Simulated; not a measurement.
# PH+ (doublet): one geometry, many settings at distance P1–H2 = 4.854 Å

Aim: run PH+ (doublet) at one geometry under a spread of methods and options, and see what each costs and gives.

Computed with an electronic-structure code, Gaussian basis. Level: the settings change from run to run.

27 further runs of the same task are left out: 1 for a known fault of the program, 20 that didn't finish, 6 set aside as unsound or not needed.

## Step 1: The geometry

The geometry derives from a PBE0/def2-TZVP stationary point (not a proven minimum). One bond is set to the value named and the two fragments are kept rigid.

2 atoms, charge 1, spin multiplicity 2.

Atoms are counted from 1 here; the program's logs count them from 0.

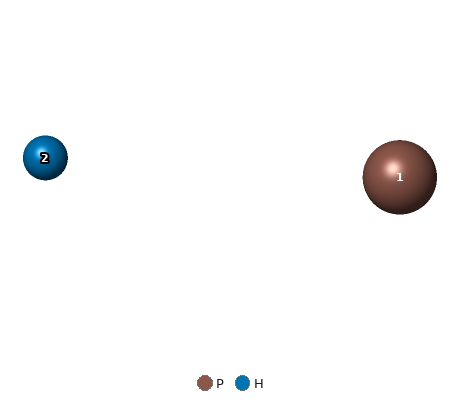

The structure; phosphorus brown, hydrogen blue; atoms are numbered from 1 in the order of the file.

## Step 2: CISD/def2-mTZVP

The input, in.yaml:

```yaml
crystal:
  periodic: [false, false, false]
  atoms:
    - {symbol: P, position_ang: [0.000000, 0.000000, 0.000000]}
    - {symbol: H, position_ang: [0.000000, 0.000000, 4.854000]}
basis:
  gaussian: {orbitals: def2-mTZVP}
total_charge: 1
magnetization: {spin_polarized: false, initial_magnetization: 1}
correlation: {active_space: {ras: {orbitals: [2, 1, 17], electrons: 5, max_holes: 2, max_particles: 2}, fixed_orbitals: true}}
scf: {lower_state_search: off}
output: {forces: true}
```

Run with:

```
dft run in.yaml --threads 1 --pin off --events-out ev --progress --plain --max-ram 2393MiB
```

Standard output:

```text
Functional definition: HF
  name "HF"
  cite "Fock, Z. Phys. 61, 126 (1930) doi:10.1007/BF01340294"
  parent pbe
  exchange = exact_x
  correlation = 0
these checks for a lower state are left out or cut short: starts, cluster_reference, orbital_swaps, neighbouring_geometries, increment
210 factors; integrals over basis functions are off by at most 3.5e-4 eV
mean field evaluation 1: about -9268.5136 eV, gradient 9.9e0 eV
mean field evaluation 2: about -9268.5145 eV, gradient 9.9e0 eV
mean field evaluation 4: about -9272.3559 eV, gradient 7.1e0 eV
mean field evaluation 8: about -9272.6099 eV, gradient 2.8e0 eV
mean field evaluation 16: about -9272.6461 eV, gradient 2.3e-2 eV
mean field evaluation 32: about -9272.6464 eV, gradient 7.1e-2 eV
mean field -9272.64702507 eV, -340.7634929453 hartree, gradient 2.7e-10 eV, S^2 0.750000; 1 other end points of the search recorded, 0 dependent functions left out
reference -9272.64702507 eV, -340.7634929453 hartree; 8, 7 occupied and 17, 18 virtual orbitals, 210 factors
state -9275.71149218 eV, -340.8761100346 hartree
the calculation of the forces begins
Total energy: -9275.71149218 eV, -340.8761100346 hartree
Atom 0 at     0.000000     0.000000     0.000000 Å, force     0.000000     0.000000     0.002297 eV/Å
Atom 1 at     0.000000     0.000000     4.854000 Å, force    -0.000000    -0.000000    -0.002297 eV/Å
Dipole moment:    -0.000000    -0.000000    -0.301918 e Å
Checks for a lower state left out: starts, cluster_reference, orbital_swaps, neighbouring_geometries, increment
```

Wall time 0.45 s (1 thread of Arm Neoverse V1, shared host).

From the report: 1,659 determinants.

## Step 3: HF/cc-pVTZ

The input, in.yaml:

```yaml
crystal:
  periodic: [false, false, false]
  atoms:
    - {symbol: P, position_ang: [0.000000, 0.000000, 0.000000]}
    - {symbol: H, position_ang: [0.000000, 0.000000, 4.854000]}
basis:
  gaussian: {orbitals: cc-pVTZ}
total_charge: 1
magnetization: {spin_polarized: true, initial_magnetization: 1}
hamiltonian: {xc: hf, pseudopotentials: {relativity: scalar}}
output: {forces: true, orbitals: {seedname: orbitals}}
```

Same command.

Standard output (excerpt; [...] marks lines left out):

```text
Functional definition: HF
  name "HF"
  cite "Fock, Z. Phys. 61, 126 (1930) doi:10.1007/BF01340294"
  parent pbe
[...]
418 factors; their error is unknown
[...]
mean field -9294.90389087 eV, -341.5814176775 hartree, gradient 1.7e-6 eV, S^2 1.762547; 5 other end points of the search recorded, 0 dependent functions left out
[...]
reference -9294.90389087 eV, -341.5814176775 hartree; 8, 7 occupied and 40, 41 virtual orbitals, 418 factors
Total energy: -9294.90389087 eV, -341.5814176775 hartree
Relativity: scalar
Atom 0 at     0.000000     0.000000     0.000000 Å, force    -0.000000     0.000000     0.005766 eV/Å
Atom 1 at     0.000000     0.000000     4.854000 Å, force     0.000000    -0.000000    -0.005766 eV/Å
Dipole moment:     0.000000    -0.000000    -0.288625 e Å
```

It took 1 s on 1 thread of Arm Neoverse V1, shared host.

From the report: ⟨S²⟩ of the determinant 1.763 (pure doublet: 0.75). The determinant is far from a pure spin state, so its energy mixes those of several spin states (harmless only where they are near-degenerate, as at dissociation).

## Step 4: BCCD(T) on ROHF/STO-3G

The input, in.yaml:

```yaml
crystal:
  periodic: [false, false, false]
  atoms:
    - {symbol: P, position_ang: [0.000000, 0.000000, 0.000000]}
    - {symbol: H, position_ang: [0.000000, 0.000000, 4.854000]}
basis:
  gaussian: {orbitals: STO-3G, fitting: {mean_field: def2-universal-jkfit}}
total_charge: 1
magnetization: {spin_polarized: false, initial_magnetization: 1}
correlation: {method: bccd_t, electrons: all}
```

The command is unchanged.

Standard output (excerpt; [...] marks lines left out):

```text
Functional definition: HF
  name "HF"
  cite "Fock, Z. Phys. 61, 126 (1930) doi:10.1007/BF01340294"
  parent pbe
[...]
146 factors; integrals over basis functions are off by at most 8.1e-3 eV
[...]
mean field -9170.26935289 eV, -337.0011828868 hartree, gradient 1.8e-10 eV, S^2 0.750000; 10 other end points of the search recorded, 0 dependent functions left out
[...]
determinant -9170.26935289 eV, -337.0011828868 hartree, with singles and doubles -9171.40102821 eV, -337.0427711879 hartree
determinant -9170.26933758 eV, -337.0011823244 hartree, with singles and doubles -9171.40101702 eV, -337.0427707766 hartree
determinant -9166.18476873 eV, -336.8510771876 hartree, with singles and doubles -9170.96843591 eV, -337.0268737139 hartree
determinant -9170.26935289 eV, -337.0011828868 hartree, with singles and doubles -9171.39621140 eV, -337.0425941732 hartree
determinant -9170.26933758 eV, -337.0011823244 hartree, with singles and doubles -9171.39620488 eV, -337.0425939337 hartree
determinant -9166.18476873 eV, -336.8510771876 hartree, with singles and doubles -9173.13227135 eV, -337.1063931997 hartree
determinant -9165.05707520 eV, -336.8096352147 hartree, with singles and doubles -9171.11884907 eV, -337.0324012958 hartree
determinant -9165.05707520 eV, -336.8096352147 hartree, with singles and doubles -9173.13231134 eV, -337.1063946693 hartree
unrestricted determinant -9172.72157608 eV, -337.0913004268 hartree, S^2 1.7500
reference -9166.18476873 eV, -336.8510771876 hartree; 8, 7 occupied and 2, 3 virtual orbitals, 146 factors
second order -6.50056812 eV of doubles, -0.02321579 eV of singles
cycle   1  -6.94938796 eV  change   -1.9e-3 eV  update   7.4e-3
[...]
cycle  15  -6.94757824 eV  change    8.2e-7 eV  update   1.7e-6
perturbative correction -0.00029823 eV, -0.0000109597 hartree
WARN: these amplitudes may be one of several solutions (largest doubles amplitude 0.13, level shift 15.57 eV)
Total energy: -9173.13264520 eV, -337.1064069383 hartree
```

Run time: 1.2 s. Hardware: 1 thread of Arm Neoverse V1, shared host.

From the report: correlation -6.9479 eV; largest double amplitude 0.13. The report flags that the cluster equations may have other roots.

## Step 5: NEVPT4(SD)(1,8)/def2-mTZVP

The input, in.yaml:

```yaml
crystal:
  periodic: [false, false, false]
  atoms:
    - {symbol: P, position_ang: [0.000000, 0.000000, 0.000000]}
    - {symbol: H, position_ang: [0.000000, 0.000000, 4.854000]}
basis:
  gaussian: {orbitals: def2-mTZVP}
total_charge: 1
magnetization: {spin_polarized: false, initial_magnetization: 1}
correlation: {method: fic_nevpt4_sd, electrons: outside_noble_gas, active_space: {window: {electrons: 1, orbitals: 8}}}
```

Launched as before.

Standard output (excerpt; [...] marks lines left out):

```text
Functional definition: HF
  name "HF"
  cite "Fock, Z. Phys. 61, 126 (1930) doi:10.1007/BF01340294"
  parent pbe
[...]
210 factors; integrals over basis functions are off by at most 3.5e-4 eV
[...]
mean field -9272.64702507 eV, -340.7634929453 hartree, gradient 3.4e-6 eV, S^2 0.750000; 11 other end points of the search recorded, 0 dependent functions left out
reference -9272.64702507 eV, -340.7634929453 hartree; 8, 7 occupied and 17, 18 virtual orbitals, 210 factors
state -9272.64702507 eV, -340.7634929453 hartree
state -9272.64702507 eV, -340.7634929453 hartree; corrected -9274.81420694 eV, -340.8431354100 hartree
state -9270.18119182 eV, -340.6728752450 hartree
state -9270.18119182 eV, -340.6728752450 hartree; corrected -9275.38502533 eV, -340.8641125991 hartree
state -9272.64702507 eV, -340.7634929453 hartree; corrected -9274.81420694 eV, -340.8431354100 hartree
WARN: 7 active orbitals are nearly empty or full. The corrections depend on them more than the energy does, and are more stable in an active space without them
Total energy: -9274.81420694 eV, -340.8431354100 hartree
```

It took 4.3 s on 1 thread of Arm Neoverse V1, shared host.

From the report: 5 determinants; active occupations 1.00, 0.00, 0.00, 0.00, 0.00, 0.00, 0.00, 0.00. The report marks this result as in doubt.

## Step 6: All runs side by side

 † marks a result that the program doubts.

```tsv
level	correlated	functions	energy (eV)	time
CISD/def2-mTZVP	valence	25	-9275.7115	0.45 s
HF/cc-pVTZ (relativity set)		48	-9294.9039	1 s
BCCD(T) on ROHF/STO-3G †	all	10	-9173.1326	1.2 s
NEVPT4(SD)(1,8)/def2-mTZVP †	outside noble gas	25	-9274.8142	4.3 s
```

## Step 7: Outcome

| quantity | value |
| --- | --- |
| runs | 4 |
| quickest | CISD/def2-mTZVP, 0.45 s |
| slowest | NEVPT4(SD)(1,8)/def2-mTZVP †, 4.3 s |

**Reading.** Total energies in different bases, with other cores or another treatment of relativity can't be set against each other. NEVPT4(SD)(1,8)/def2-mTZVP † took 10 times as long as CISD/def2-mTZVP; the jobs differ in more than the method.
